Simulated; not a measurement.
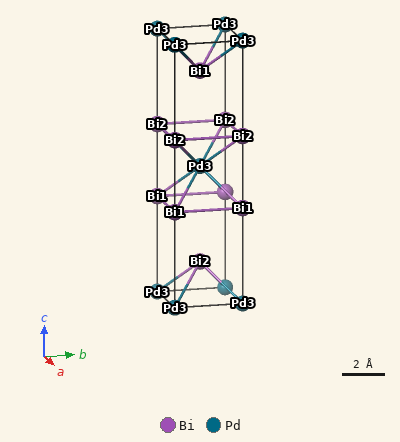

*The structure (ball-and-stick view of the cell 2 times as large as that of the calculation, set on its symmetry axes, seen slightly off an axis; atoms are numbered from 1 in the order of the input).*

**Single-point calculation, with input and output: Bi$_{2}$Pd**

System: Bi$_{2}$Pd (I4/mmm, 3 atoms in the cell).
Method: DFT PBEsol, scalar-relativistic, plane waves, PAW, no spin polarisation.

The structure derives from an entry of the Crystallography Open Database. Figures and captions count atoms from 1; the log counts them from 0 in places.

### Input file
```yaml
crystal:
  lattice:
    - [0.0, -3.362, 0.0]
    - [3.362, 0.0, 0.0]
    - [-1.681, 1.681, 6.4915]
  atoms:
    - { symbol: Bi, position: [0.363, 0.363, 0.726] }
    - { symbol: Bi, position: [0.637, 0.637, 0.274] }
    - { symbol: Pd, position: [0.0, 0.0, 0.0] }
basis:
  ecutwfc: 420
  fft_grid_basis: typed
kpoints:
  mp_grid: { grid: [10, 10, 10] }
hamiltonian:
  xc: pbesol
  pseudopotentials: { kind: paw }
scf:
  occupations: { method: gaussian, width: 0.05 }
output:
  forces: true
  stress: true
  eigenvalues: true
  bader: true
  write_density: true
  volumetric_format: npy
```

Run as:
```bash
dft run input.yaml --threads 1 --pin off --max-ram 2560MiB --backend cpu --events-out ev --progress --plain --runs-dir out
```

### What the program printed
```
Engine: dft, aarch64-unknown-linux-gnu
Pseudopotentials: kind: paw
Pseudopotential: Bi, paw, valence charge 15, recommended cutoff 420 eV (normal), Bi.paw
Pseudopotential: Pd, paw, valence charge 18, recommended cutoff 420 eV (normal), Pd.paw
Functional definition: PBEsol
  exchange = pbesol_x
  correlation = pbesol_c
Crystal: 3 atoms, lattice volume = 73.374 Å³
Basis set: ecut = 420 eV, 1425 PW (Γ), exchange–correlation on 48×48×96 points (8 copies of the dense FFT grid, shifted against one another)
Bands: 29, of which v1, the nominal top of the filled ones, is band 24 counted from 1 (23 counted from 0)
Symmetry: 16 space group operations
Space group: I4/mmm (ITA 139), of the structure as read, at distance tolerance 4.2e-5 Å
k-points: 102 of 1000
Non-local potential: Bi, projectors of the file, l = 0: 2, l = 1: 2, l = 2: 2, l = 3: 2
Non-local potential: Pd, projectors of the file, l = 0: 2, l = 1: 2, l = 2: 2, l = 3: 1
PAW form: soft (Blöchl's): semilocal exchange-correlation on the pseudo side does not see the compensation charge
PAW frozen core: Bi, regenerated for the run's functional, and the local potential with it (the file was generated under x = pbe(κ = 0.804, μ = 0.2195149727645171), c = pbe(β = 0.06672455060314922))
PAW frozen core: Pd, regenerated for the run's functional, and the local potential with it (the file was generated under x = pbe(κ = 0.804, μ = 0.2195149727645171), c = pbe(β = 0.06672455060314922))
PAW one-centre angular grid: Bi, 590 points (default); XC on 64 Gauss nodes
PAW one-centre angular grid: Pd, 590 points (default); XC on 64 Gauss nodes
Initial density: superposition of atomic densities (neutral atoms: chi_scale 0, normalization atom), corrected by the library's trained network
Initial wavefunctions: pseudopotential atomic-orbital guess
Functional: x = pbesol(κ = 0.804, μ = 0.12345679012345678), c = pbesol(β = 0.046)
SCF iter   1: F=—  HF=-31391.360456 eV  |F-HF|=—  |Δ(HF+E_count)|=         —  Δρ=7.39e-3  dr2=5.93e-2  ethr=1.77e-3  ⟨swp⟩=6.8  Hψ=12255  notcnv=0
preconditioner: auto → Kerker (q_TF=auto, 2.542 Å⁻¹)  [metal: Δε(μ)=0.035 eV  Ē_g=17.212 eV  σ=0.050 eV  W_gap=0.37  n_scr=20 (ndim 8)  ℏωp=27.4 eV  f_vac=0.000  D(μ)=1.39/eV (n_scr^D=2)]
SCF iter   2: F=—  HF=-31391.354428 eV  |F-HF|=—  |Δ(HF+E_count)|=   6.03e-3  Δρ=2.73e-3  dr2=1.02e-2  ethr=1.24e-4  ⟨swp⟩=1.9  Hψ=4046  notcnv=0  defer=18
SCF iter   3: F=—  HF=-31391.353219 eV  |F-HF|=—  |Δ(HF+E_count)|=   1.21e-3  Δρ=6.71e-4  dr2=9.69e-4  ethr=2.13e-5  ⟨swp⟩=1.9  Hψ=3157  notcnv=0  defer=18
SCF iter   4: F=—  HF=-31391.353082 eV  |F-HF|=—  |Δ(HF+E_count)|=   1.37e-4  Δρ=1.43e-4  dr2=5.76e-5  ethr=2.02e-6  ⟨swp⟩=2.0  Hψ=3413  notcnv=0  defer=18
SCF iter   5: F=—  HF=-31391.353057 eV  |F-HF|=—  |Δ(HF+E_count)|=   2.52e-5  Δρ=4.21e-5  dr2=4.42e-6  ethr=1.20e-7  ⟨swp⟩=2.0  Hψ=3713  notcnv=0  defer=18
SCF iter   6: F=—  HF=-31391.353057 eV  |F-HF|=—  |Δ(HF+E_count)|=   5.59e-7  Δρ=1.04e-5  dr2=1.52e-7  ethr=9.20e-9  ⟨swp⟩=2.0  Hψ=3603  notcnv=0  defer=18
SCF iter   7: F=-31391.353057 eV  HF=-31391.353057 eV  |F-HF|=5.42e-9  |Δ(HF+E_count)|=   2.20e-8  Δρ=3.40e-6  dr2=1.28e-8  ethr=2.08e-10  ⟨swp⟩=8.8  Hψ=14465  notcnv=0
SCF 1 converged in 7 iterations: F = -31391.353057 eV  dr2 = 1.28e-8
  greatest PAW one-centre occupation: 0.999 electrons in one spin orbital (limit 2), on the Pd atom at site 2 (counted from 0), in its partial waves of l = 0
SCF converged after 7 iterations
Free energy (F): -31391.353057 eV
Harris-Foulkes:  -31391.353057 eV  (|F-HF|=5.42e-9)
Internal energy: -31391.351574 eV  (E = F + TS)
E sigma→0 (E₀):  -31391.352315 eV
Entropy (-TS):   -0.001483 eV (-0.494 meV/atom)
Fermi energy:    14.249797 eV
--- Per-component energies (eV) ---
  E_band       = -343.065105
  E_kinetic    = 1120.902630
  E_local      = -5471.729203  (includes V_loc(G=0)·N_el)
  E_nonlocal   = 1344.775637
  E_hartree    = 2034.862225
  E_xc         = -469.131367
  E_vxc        = -500.631859  (∫ρ·V_xc dr)
  E_paw        = -24705.157545  (= ΣΔE_a)
  E_vpaw       = -906.106386  (= ΣTr[D̂ρ^β])
  E_aug_tail   = -0.000731  (compensation charges beyond the density's cutoff)
  E_ewald      = -5246.355248
  E_core_change = 0.482029  (= ΣΔE_core)
  E_smearing   = -0.001483  (= −TS)
  E_closure    = -0.000000  (closes the sum)
  Σ components = -31391.353057   (vs F -31391.353057, Δ=0.00e0)
--- Forces (eV/Å), atoms counted from 1 ---
  atom   1  Bi     0.00000000    -0.00000000     0.12076552
  atom   2  Bi     0.00000000    -0.00000000    -0.12076552
  atom   3  Pd    -0.00000000     0.00000000     0.00000000
  max |Σ_I F_I| component: 3.47e-18 eV/Å
--- Stress (GPa, compression-positive) ---
       -1.059504       0.000000       0.000000
        0.000000      -1.059504       0.000000
        0.000000       0.000000      -1.777467
  P = ⅓ Tr σ = -1.2988 GPa (-12.988 kbar)
--- Band table (eV; the first three rows and the last of 102) ---
  k-point 0: bands = ["-70.3267", "-36.1125", "-36.0885", "-36.0885", "-8.9649", "-8.9557", "-8.8773", "-8.8226", "-8.7656", "-8.7656", "-8.7450", "-8.7450", "-8.7265", "-8.7151", "0.6529", "2.5525", "7.9597", "10.3791", "11.1051", "11.1051", "11.4631", "11.7202", "15.9230", "16.7311", "16.7311", "17.3989", "17.3989", "18.8156", "20.2437"]
  k-point 1: bands = ["-70.3267", "-36.1125", "-36.0885", "-36.0885", "-8.9655", "-8.9551", "-8.8783", "-8.8216", "-8.7680", "-8.7680", "-8.7427", "-8.7427", "-8.7263", "-8.7153", "0.6846", "2.4769", "8.0944", "10.3791", "11.1086", "11.1086", "11.4618", "11.7202", "15.5160", "16.5366", "16.5366", "17.6402", "17.6402", "19.1547", "20.2455"]
  k-point 2: bands = ["-70.3267", "-36.1125", "-36.0885", "-36.0885", "-8.9668", "-8.9538", "-8.8806", "-8.8190", "-8.7727", "-8.7727", "-8.7379", "-8.7379", "-8.7257", "-8.7159", "0.7788", "2.2744", "8.4671", "10.3791", "11.1180", "11.1180", "11.4583", "11.7202", "14.6560", "16.2393", "16.2393", "18.0686", "18.0686", "19.8174", "20.2542"]
  k-point 101: bands = ["-70.3248", "-36.1088", "-36.1088", "-36.1086", "-8.8703", "-8.8630", "-8.8540", "-8.8487", "-8.7929", "-8.7875", "-8.7606", "-8.6919", "-8.6308", "-8.6297", "4.2102", "5.1909", "9.2335", "9.3393", "10.3621", "10.4563", "10.7234", "11.3878", "12.3526", "13.7422", "14.1630", "15.2769", "15.2957", "16.6185", "17.8498"]
--- Bader charges: 3 sites ---
  site symbol  charge [e]  shift [e]
     0     Bi      0.2417     0.0000
     1     Bi      0.2417     0.0000
     2     Pd     -0.4835     0.0000
  estimated error of the sums over rays = 3.9e-4 e
```

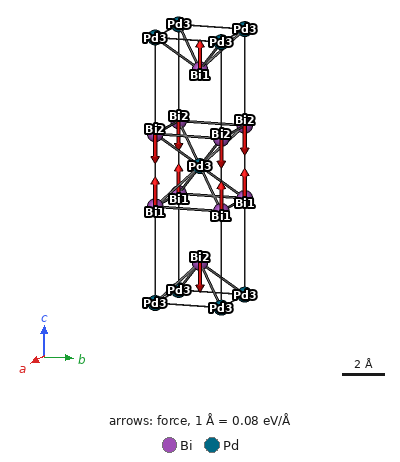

*Forces on the atoms as red arrows (ball-and-stick view of the cell 2 times as large as that of the calculation, set on its symmetry axes, seen slightly off an axis; atoms are numbered from 1 in the order of the input).*

The largest act on Bi1, Bi2 (0.12 eV/Å). The geometry is not a stationary point of this energy.

### Results in brief

- outcome: converged
- space group (tolerance 0.01 Å): I4/mmm (139)
- electrons treated: 48
- free energy: −31391.3531 eV
- Fermi energy: 14.250 eV
- gap on the k-point mesh: none (metallic)
- pressure: −1.30 GPa
- largest force (length of the vector): 0.121 eV/Å
- hardware: 1 thread of Arm Neoverse N1, 98 GiB of memory available, shared host
- wall time: 36 s
- peak memory: 0.43 GiB

### Notes

Spin–orbit coupling is left out, which matters for Bi.
